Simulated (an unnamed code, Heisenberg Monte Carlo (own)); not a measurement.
# From J_ij to an ordering temperature, by hand: RbFeF3

Task: from a short table of exchange couplings for RbFeF3, derive the molecular field and what follows from it.

Main program and level: unnamed code; PBE with U = 4.5 eV on Fe d; plane-wave spin-polarised DFT, collinear, PAW, exchange couplings from one run's states; PAW set soft_1.

### 1. Set-up

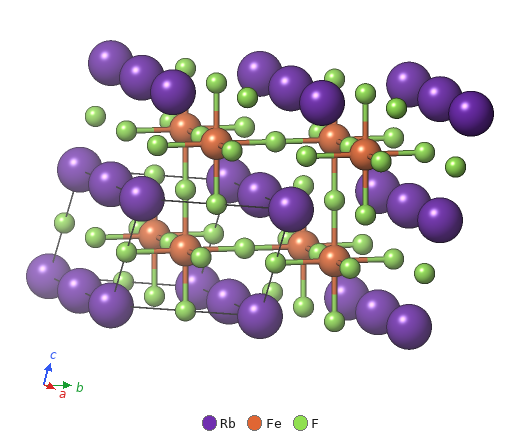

The starting structure, seen slightly off an axis (rubidium purple, iron orange, fluorine green). 1×2×2 cells are drawn. Some periodic images of atoms are drawn too.

### 2. The couplings

The input, input.yaml:

```yaml
crystal:
  lattice:
    - [8.44139, 0.0, 0.0]
    - [4.220695, 4.220695, 0.0]
    - [4.220695, 0.0, 4.220695]
  atoms:
    - { symbol: Rb, position: [0.0, 0.0, 0.0] }
    - { symbol: Rb, position: [0.5, 0.0, 0.0] }
    - { symbol: Fe, position: [0.75, 0.5, 0.5], spin: 3.5 }
    - { symbol: Fe, position: [0.25, 0.5, 0.5], spin: -3.5 }
    - { symbol: F, position: [0.5, 0.5, 0.5] }
    - { symbol: F, position: [0.0, 0.5, 0.5] }
    - { symbol: F, position: [0.0, 0.0, 0.5] }
    - { symbol: F, position: [0.5, 0.0, 0.5] }
    - { symbol: F, position: [0.0, 0.5, 0.0] }
    - { symbol: F, position: [0.5, 0.5, 0.0] }
magnetization:
  spin_polarized: true
kpoints:
  mp_grid: { grid: [3, 6, 6] }
  band_path:
    path:
      - [0.0, 0.0, 0.0]
      - [0.0, 0.5, 0.0]
      - [0.25, 0.625, 0.25]
      - [0.75, 0.75, 0.375]
      - [0.0, 0.0, 0.0]
      - [0.5, 0.5, 0.5]
      - [0.5, 0.75, 0.25]
    npoints: 11
hamiltonian:
  xc: pbe
  hubbard:
    sites: [{ species: Fe, l: d, u_eff: 4.5, starting_ns: occupation_matrices }]
    projectors: ortho-atomic
  pseudopotentials: { kind: paw, paw: { folder: soft_1 } }
scf:
  occupations: { method: fermi_dirac, width: 0.05 }
  lower_state_search: "off"
output:
  write_bands: true
  eigenstates:
    nscf_kmesh: { grid: [4, 8, 8] }
    top_band: c92
    exchange_couplings: { magnetic: [{ species: Fe }] }
checkpoint:
  read: ground.run
```

On the command line:

```
> dft run input.yaml --threads 4 --pin off --max-ram 8192MiB --backend cpu --events-out ev --progress --plain --runs-dir out
```

Numbers of over 12 decimals in the logs are rounded to 6 here.

Log:

```text
[...]
k-point 0 ↑: bands = [... 42 lower, 3.5137, 3.9214, 4.2836, 5.5820, 9.4438, 9.8277, 9.9847, 10.6569, ... 10 higher]
  k-point 1 ↑: bands = [... 42 lower, 3.6433, 3.9380, 4.2801, 5.5700, 9.8064, 9.9191, 9.9903, 10.5844, ... 10 higher]
  k-point 2 ↑: bands = [... 42 lower, 3.7293, 3.8078, 4.2383, 5.5641, 9.8245, 10.0088, 10.2259, 11.2033, ... 10 higher]
  k-point 39 ↓: bands = [... 42 lower, 3.8715, 3.8978, 4.2286, 5.5667, 9.7969, 10.0105, 10.3713, 11.2156, ... 10 higher]
Occupation matrices written to <dir>
[key lines of the parts left out:]
SCF converged after 11 iterations
Magnetization: 0.0000 μB (46.0000 up, 46.0000 down)
Free energy (F): -20350.829648 eV
Fermi energy:    7.613762 eV
```

It took 16 min on 4 threads of Intel Xeon Platinum 8259CL at 2.50GHz (Skylake/Cascade Lake), shared host; peak memory 2.9 GiB; 64 min of CPU time.

This run about the antiferromagnetic state, at constrained moments, gave the couplings below. The convention is E = −Σ J_ij e_i·e_j over ordered pairs of unit vectors, so every pair counts twice and J > 0 favours parallel moments. The Fe atoms that carry the moments see the same couplings, so one of them stands for all; s is +1 for neighbours whose moment is parallel in this state and −1 for opposed ones.

| distance (Å) | neighbours z | s | J (meV) |
| --- | --- | --- | --- |
| 4.22 | 4 | -1 | -2.76 |
| 4.22 | 2 | -1 | -2.68 |

Shells beyond 4.22 Å are left out: from this cut on the running sum stays, over the next shells, within 2.5 % of the sum out to 10.3 Å, so closeness to the program's value is partly built in; the exercise shows the formula.

### 3. Mean-field temperature

In mean field each spin sees h = 2 J₀ m along its own direction, with J₀ = Σ z s J (the 2 comes from counting each pair twice). For classical unit spins m = coth x − 1/x with x = h/k_BT, which is x/3 for small x, so order sets in at k_BT = 2 J₀/3.

| distance (Å) | z × s × J | term (meV) | running J₀ (meV) | 2 J₀/3k_B (K) |
| --- | --- | --- | --- | --- |
| 4.22 | 4 × (-1) × (-2.76) | 11.0 | 11.0 | 85.4 |
| 4.22 | 2 × (-1) × (-2.68) | 5.36 | 16.4 | 127 |

With k_B = 0.08617 meV/K: T = 2 × 16.4 / (3 × 0.08617) = 127 K. The program, summing all shells, gives 125 K.

### 4. A check against total energies

The energy of a collinear order is −Σ z s J a spin, with the signs s of that order. Summed by program over every pair out to 10.3 Å, against the free energies of self-consistent runs at a smearing of 0.05 eV (meV a magnetic atom, above «antiferro q=(1/2,1/2,1/2) +−»; q in fractions of the reciprocal vectors of the smallest cell):

| typed order | from the couplings | self-consistent | largest moment (μB) |
| --- | --- | --- | --- |
| antiferro q=(0,1/2,1/2) +− | 10.5 | 9.81 | 3.49 |
| antiferro q=(0,0,1/2) +− | 21.3 | 20.6 | 3.50 |
| ferro + | 32.8 | 31.8 | 3.50 |

### 5. Results

- J₀ from the table: 16.4 meV
- mean-field temperature by hand: 127 K
- mean-field temperature of the program: 125 K

What this shows: The table gives J₀ = 16.4 meV and a mean-field temperature of 127 K, 1.8 % from the program's value. Summed by distance, the neighbours at 4.22 Å support the order most, with 16.4 meV. The couplings miss the energies of the other orders by up to 8 %; leaving out the last 1 Å of pairs moves the sums by under 0.01 meV. Fluctuations lower the estimate: 81.7 K by Tyablikov, 87.0 K by Monte Carlo (own code), smoothed heat-capacity peak and 94.9 K by its susceptibility peak, against 125 K in mean field.

Caveats: This exercise is set only for crystals whose listed pairs give the program's mean-field value within 4 %, so that agreement is no test of the method. Temperatures are for classical spins of fixed length. The cell is a computed entry of a database, at its computed volume; whether it is the phase that this substance takes at low temperature was not checked, so the results belong to this structure alone. The program's own search for lower states was off in the run that this rests on.

[Logs and program files are shortened in this print: banners, set-up blocks, solver, clock and traceback lines can be left out without a mark of their own.]

[Logs are printed without paths, hosts, clocks, repeated set-up lines and the standing remarks that a program may print on its own settings, such as how far it seeks lower states.]

[Hosts, paths, dates, database ids (printed as entryN), source tags and the programs' standing remarks are cut or masked in the printed files.]

[Where a cell is said to come from a database of computed structures, the database is the Materials Project.]
